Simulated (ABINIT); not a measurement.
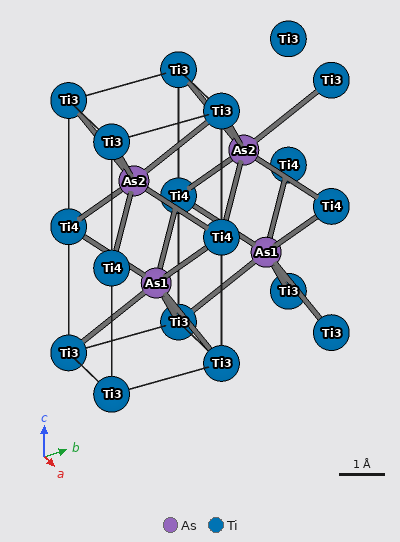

Figure 1. The structure (ball-and-stick view of the cell of the calculation, repeated 1 × 2 × 1, seen slightly off an axis; atoms are numbered from 1 in the order of the input). An atom can appear more than once, as a periodic image. Near neighbours in the periodic cell (some may lie outside the picture): As has 6 Ti at 2.54 Å; Ti has 6 As at 2.54 Å.

Run report: TiAs, elastic calculation (part 1 of 3)

The run: elastic calculation of TiAs (P6₃/mmc, 4 atoms in the cell). Method and program: Kohn-Sham DFT of a periodic cell, LDA, HGH LDA, no spin polarisation (ABINIT 10.8.3).

The structure derives from a Materials Project entry.

**The program's output**
```
.Version 10.8.3 of ABINIT
 DATASET    1 : space group P6_3/m m c (#194); Bravais hP (primitive hexag.)
================================================================================
 Values of the parameters that define the memory need for DATASET  1.
     intxc =       0    ionmov =       0      iscf =       7    lmnmax =       6
     lnmax =       6     mgfft =      64  mpssoang =       3    mqgrid =    3116
     natom =       4  nloc_mem =       1    nspden =       1   nspinor =       1
    nsppol =       1      nsym =      24    n1xccc =       0    ntypat =       2
    occopt =       3   xclevel =       1
       mpw =        4975          nfft =      102400          nkpt =          14
================================================================================
================================================================================

 DATASET    2 : space group P6_3/m m c (#194); Bravais hP (primitive hexag.)
================================================================================
 Values of the parameters that define the memory need for DATASET  2 (RF).
     intxc =       0      iscf =       7    lmnmax =       6     lnmax =       6
     mgfft =      64  mpssoang =       3    mqgrid =    3116     natom =       4
  nloc_mem =       1    nspden =       1   nspinor =       1    nsppol =       1
      nsym =      24    n1xccc =       0    ntypat =       2    occopt =       3
   xclevel =       1
      nfft =      102400          nkpt =          72
================================================================================
================================================================================

--------------------------------------------------------------------------------
------------- Echo of variables that govern the present computation ------------
--------------------------------------------------------------------------------
 -outvars: echo values of preprocessed input variables --------
            acell      1.8897261259E+00  1.8897261259E+00  1.8897261259E+00 Bohr
              amu      7.49215900E+01  4.78800000E+01
          chkprim           0
      chksymtnons           0
             ecut      3.80000000E+01 Hartree
           ecutsm      5.00000000E-01 Hartree
           getwfk1          0
           getwfk2          1
              ixc           7
           jdtset        1    2
                       outvar_i_n : Printing only first  50 k-points.
           kptopt1          1
           kptopt2          2
         kptrlatt        6    0    0      0    6    0      0    0    4
          kptrlen      4.04855102E+01
            natom           4
            nband1         17
            nband2         17
           nbdbuf1          4
           nbdbuf2          2
           ndtset           2
            ngfft          40      40      64
             nkpt1         14
             nkpt2         72
            nline1          6
            nline2          4
             nqpt1          0
             nqpt2          1
            nstep          80
             nsym          24
           ntypat           2
                       prtocc : prtvol=0, do not print more k-points.
           occopt           3
        optdriver1          0
        optdriver2          1
           prtden           0
        prtebands           0
           prteig           0
            prtwf1          1
            prtwf2          0
           rfphon1          0
           rfphon2          1
           rfstrs1          0
           rfstrs2          3
            rprim      3.5706682300E+00  0.0000000000E+00  0.0000000000E+00
                      -1.7853341200E+00  3.0922894000E+00  0.0000000000E+00
                       0.0000000000E+00  0.0000000000E+00  5.9411503700E+00
           shiftk      0.00000000E+00  0.00000000E+00  5.00000000E-01
          spgroup         194
           tolsym      1.00000000E-06
           tolvrs1     1.00000000E-15
           tolvrs2     1.00000000E-09
           tolwfr1     1.00000000E-14
           tolwfr2     0.00000000E+00
           tsmear      1.83747000E-03 Hartree
            typat      1  1  2  2
                       outvars : Printing only first  50 k-points.
           xangst     -3.3333335677E-09  2.0615262667E+00  1.4852875925E+00
                       1.7853341133E+00  1.0307631333E+00  4.4558627775E+00
                       0.0000000000E+00  0.0000000000E+00  0.0000000000E+00
                       0.0000000000E+00  0.0000000000E+00  2.9705751850E+00
            xcart     -6.2990875292E-09  3.8957200454E+00  2.8067867680E+00
                       3.3737925174E+00  1.9478600227E+00  8.4203603041E+00
                       0.0000000000E+00  0.0000000000E+00  0.0000000000E+00
                       0.0000000000E+00  0.0000000000E+00  5.6135735361E+00
             xred      3.3333333333E-01  6.6666666667E-01  2.5000000000E-01
                       6.6666666667E-01  3.3333333333E-01  7.5000000000E-01
                       0.0000000000E+00  0.0000000000E+00  0.0000000000E+00
                       0.0000000000E+00  0.0000000000E+00  5.0000000000E-01
            znucl       33.00000   22.00000

================================================================================

 chkinp: Checking input parameters for consistency, jdtset=   1.

 chkinp: Checking input parameters for consistency, jdtset=   2.

================================================================================
== DATASET  1 ==================================================================

--- !DatasetInfo
iteration_state: {dtset: 1, }
dimensions: {natom: 4, nkpt: 14, mband: 17, nsppol: 1, nspinor: 1, nspden: 1, mpw: 4975, }
cutoff_energies: {ecut:  38.0, pawecutdg:  -1.0, }
electrons: {nelect:   1.80000000E+01, charge:   0.00000000E+00, occopt:   3.00000000E+00, tsmear:   1.83747000E-03, }
meta: {optdriver: 0, ionmov: 0, optcell: 0, iscf: 7, paral_kgb: 0, }
...

 Exchange-correlation functional for the present dataset will be:
  LDA: Perdew-Wang 92 LSD fit to Ceperley-Alder data - ixc=7
  J.P.Perdew and Y.Wang, PRB 45, 13244 (1992)

 Real(R)+Recip(G) space primitive vectors, cartesian coordinates (Bohr,Bohr^-1):
 R(1)=  6.7475850  0.0000000  0.0000000  G(1)=  0.1482012  0.0855640  0.0000000
 R(2)= -3.3737925  5.8435801  0.0000000  G(2)=  0.0000000  0.1711280  0.0000000
 R(3)=  0.0000000  0.0000000 11.2271471  G(3)=  0.0000000  0.0000000  0.0890698
 Unit cell volume ucvol=  4.4268701E+02 bohr^3
 Angles (23,13,12)=  9.00000000E+01  9.00000000E+01  1.20000000E+02 degrees

 getcut: wavevector=  0.0000  0.0000  0.0000  ngfft=  40  40  64
         ecut(hartree)=     38.000   => boxcut(ratio)=   2.05425

--- Pseudopotential description ------------------------------------------------
- pspini: atom type   1  psp file is ./As.hgh
  33.00000   5.00000     10605                znucl, zion, pspdat
    3    1    2    0      2001   0.00000      pspcod,pspxc,lmax,lloc,mmax,r2well

 pspatm : COMMENT -
  the projectors are not normalized,
  so that the KB energies are not consistent with
  definition in PRB44, 8503 (1991).
  However, this does not influence the results obtained hereafter.

- pspini: atom type   2  psp file is ./Ti.hgh
  22.00000   4.00000     10605                znucl, zion, pspdat
    3    1    2    0      2001   0.00000      pspcod,pspxc,lmax,lloc,mmax,r2well

 pspatm : COMMENT -
  the projectors are not normalized,
  so that the KB energies are not consistent with
  definition in PRB44, 8503 (1991).
  However, this does not influence the results obtained hereafter.

   7.74852465E+02                                ecore*ucvol(ha*bohr**3)
--------------------------------------------------------------------------------

================================================================================

--- !BeginCycle
iteration_state: {dtset: 1, }
solver: {iscf: 7, nstep: 80, nline: 6, wfoptalg: 0, }
tolerances: {tolwfr: 1.00E-14, tolvrs: 1.00E-15, }
...

     iter   Etot(hartree)      deltaE(h)  residm     vres2
 ETOT  1  -19.208797926420    -1.921E+01 1.478E-02 3.649E+03
 ETOT  2  -19.448247714610    -2.394E-01 1.640E-04 3.225E+03
 ETOT  3  -19.983438802644    -5.352E-01 3.820E-03 1.506E+02
 ETOT  4  -20.016091535967    -3.265E-02 2.551E-04 4.464E-01
 ETOT  5  -20.016436430506    -3.449E-04 5.640E-06 9.621E-02
 ETOT  6  -20.016455472084    -1.904E-05 3.796E-07 3.516E-03
 ETOT  7  -20.016456120815    -6.487E-07 1.856E-08 1.255E-04
 ETOT  8  -20.016456146679    -2.586E-08 2.049E-09 4.874E-06
 ETOT  9  -20.016456147698    -1.020E-09 1.227E-10 2.296E-08
 ETOT 10  -20.016456147704    -5.357E-12 1.771E-11 1.453E-10
 ETOT 11  -20.016456147703     2.061E-13 1.142E-12 4.300E-12
 ETOT 12  -20.016456147704    -1.066E-13 1.480E-13 6.138E-14
 ETOT 13  -20.016456147703     4.974E-14 9.865E-15 6.881E-15
 ETOT 14  -20.016456147703     8.171E-14 9.860E-15 2.116E-15
 ETOT 15  -20.016456147704    -2.025E-13 9.860E-15 5.098E-15
 ETOT 16  -20.016456147704    -3.553E-15 9.860E-15 7.321E-15
 ETOT 17  -20.016456147704     3.908E-14 9.859E-15 4.944E-15
 ETOT 18  -20.016456147703     1.172E-13 9.858E-15 4.178E-15
 ETOT 19  -20.016456147704    -1.599E-13 9.859E-15 7.654E-15
 ETOT 20  -20.016456147704     2.842E-14 9.855E-15 2.566E-17

 At SCF step   20  max residual=  9.86E-15 < tolwfr=  1.00E-14 AND vres2   =  2.57E-17 < tolvrs=  1.00E-15 =>converged.

 Cartesian components of stress tensor (hartree/bohr^3)
  sigma(1 1)= -1.48718383E-05  sigma(3 2)=  0.00000000E+00
  sigma(2 2)= -1.48718493E-05  sigma(3 1)=  0.00000000E+00
  sigma(3 3)=  2.09658295E-05  sigma(2 1)=  6.36911016E-12

--- !ResultsGS
iteration_state: {dtset: 1, }
comment   : Summary of ground state results
lattice_vectors:
- [  6.7475850,   0.0000000,   0.0000000, ]
- [ -3.3737925,   5.8435801,   0.0000000, ]
- [  0.0000000,   0.0000000,  11.2271471, ]
lattice_lengths: [   6.74759,    6.74759,   11.22715, ]
lattice_angles: [ 90.000,  90.000, 120.000, ] # degrees, (23, 13, 12)
lattice_volume:   4.4268701E+02
convergence: {deltae:  2.842E-14, res2:  2.566E-17, residm:  9.855E-15, diffor: null, }
etotal    :  -2.00164561E+01
entropy   :   0.00000000E+00
fermie    :   2.50780520E-01
cartesian_stress_tensor: # hartree/bohr^3
- [ -1.48718383E-05,   6.36911016E-12,   0.00000000E+00, ]
- [  6.36911016E-12,  -1.48718493E-05,   0.00000000E+00, ]
- [  0.00000000E+00,   0.00000000E+00,   2.09658295E-05, ]
pressure_GPa:   8.6085E-02
xred      :
- [  3.3333E-01,   6.6667E-01,   2.5000E-01, As]
- [  6.6667E-01,   3.3333E-01,   7.5000E-01, As]
- [  0.0000E+00,   0.0000E+00,   0.0000E+00, Ti]
- [  0.0000E+00,   0.0000E+00,   5.0000E-01, Ti]
cartesian_forces: # hartree/bohr
- [ -2.49009180E-26,  -7.04082404E-26,  -0.00000000E+00, ]
- [  3.38397091E-26,   8.73651988E-26,  -0.00000000E+00, ]
- [ -4.46939554E-27,  -8.47847922E-27,  -0.00000000E+00, ]
- [ -4.46939554E-27,  -8.47847922E-27,  -0.00000000E+00, ]
force_length_stats: {min:   9.58436781E-27, max:   9.36899348E-26, mean:   4.68851256E-26, }
...

 Integrated electronic density in atomic spheres:
 ------------------------------------------------
 Atom  Sphere_radius  Integrated_density
    1        2.00000          2.54129513
    2        2.00000          2.54129513
    3        2.00000          1.85639839
    4        2.00000          1.85639839
================================================================================

 ----iterations are completed or convergence reached----

 Mean square residual over all n,k,spin=   34.468E-16; max=  98.553E-16
 reduced coordinates (array xred) for    4 atoms
       0.333333333333      0.666666666667      0.250000000000
       0.666666666667      0.333333333333      0.750000000000
       0.000000000000      0.000000000000      0.000000000000
       0.000000000000      0.000000000000      0.500000000000
 rms dE/dt=  1.7254E-25; max dE/dt=  2.9296E-25; dE/dt below (all hartree)
    1       0.000000000000      0.000000000000      0.000000000000
    2      -0.000000000000     -0.000000000000      0.000000000000
    3       0.000000000000      0.000000000000      0.000000000000
    4       0.000000000000      0.000000000000      0.000000000000

 cartesian coordinates (angstrom) at end:
    1     -0.00000000333333     2.06152626666667     1.48528759250000
    2      1.78533411333333     1.03076313333333     4.45586277750000
    3      0.00000000000000     0.00000000000000     0.00000000000000
    4      0.00000000000000     0.00000000000000     2.97057518500000

 cartesian forces (hartree/bohr) at end:
    1     -0.00000000000000    -0.00000000000000    -0.00000000000000
    2      0.00000000000000     0.00000000000000    -0.00000000000000
    3     -0.00000000000000    -0.00000000000000    -0.00000000000000
    4     -0.00000000000000    -0.00000000000000    -0.00000000000000
 frms,max,avg= 3.4807686E-26 8.7365199E-26   0.000E+00  0.000E+00  0.000E+00 h/b

 cartesian forces (eV/Angstrom) at end:
    1     -0.00000000000000    -0.00000000000000    -0.00000000000000
    2      0.00000000000000     0.00000000000000    -0.00000000000000
    3     -0.00000000000000    -0.00000000000000    -0.00000000000000
    4     -0.00000000000000    -0.00000000000000    -0.00000000000000
 frms,max,avg= 1.7898832E-24 4.4924992E-24   0.000E+00  0.000E+00  0.000E+00 e/A
 length scales=  1.889726125908  1.889726125908  1.889726125908 bohr
              =  1.000000000000  1.000000000000  1.000000000000 angstroms
 Fermi (or HOMO) energy (hartree) =   0.25078   Average Vxc (hartree)=  -0.37849
 Eigenvalues (hartree) for nkpt=  14  k points:
 kpt#   1, nband= 17, wtk=  0.01389, kpt=  0.0000  0.0000  0.1250 (reduced coord)
  -0.23590   -0.16172    0.02519    0.14336    0.14336    0.19092    0.23457    0.23457
   0.24878    0.24878    0.27813    0.29579    0.29579    0.32134    0.32134    0.36114
   0.43307
      occupation numbers for kpt#   1
   2.00000    2.00000    2.00000    2.00000    2.00000    2.00000    1.99970    1.99970
   1.49685    1.49685    0.00000    0.00000    0.00000    0.00000    0.00000    0.00000
   0.00000
 prteigrs : prtvol=0 or 1, do not print more k-points.

--- !EnergyTerms
iteration_state     : {dtset: 1, }
comment             : Components of total free energy in Hartree
kinetic             :  1.69095948636694E+01
hartree             :  7.98015502838182E-01
xc                  : -5.78773293426013E+00
Ewald energy        : -2.40262178049402E+01
psp_core            :  1.75033928958830E+00
local_psp           : -4.56182276634881E+00
non_local_psp       : -5.09779484692963E+00
internal            : -2.00156186963828E+01
'-kT*entropy'       : -8.37451320721991E-04
total_energy        : -2.00164561477036E+01
total_energy_eV     : -5.44675519510903E+02
band_energy         :  1.29243244132032E+00
...
```

Run time: the LDA elastic-constant run behind this (4 atoms in its input) took 4.5 min (wall time) on 4 MPI ranks of AMD EPYC 7R43 (Zen 3). The host was shared with other jobs.
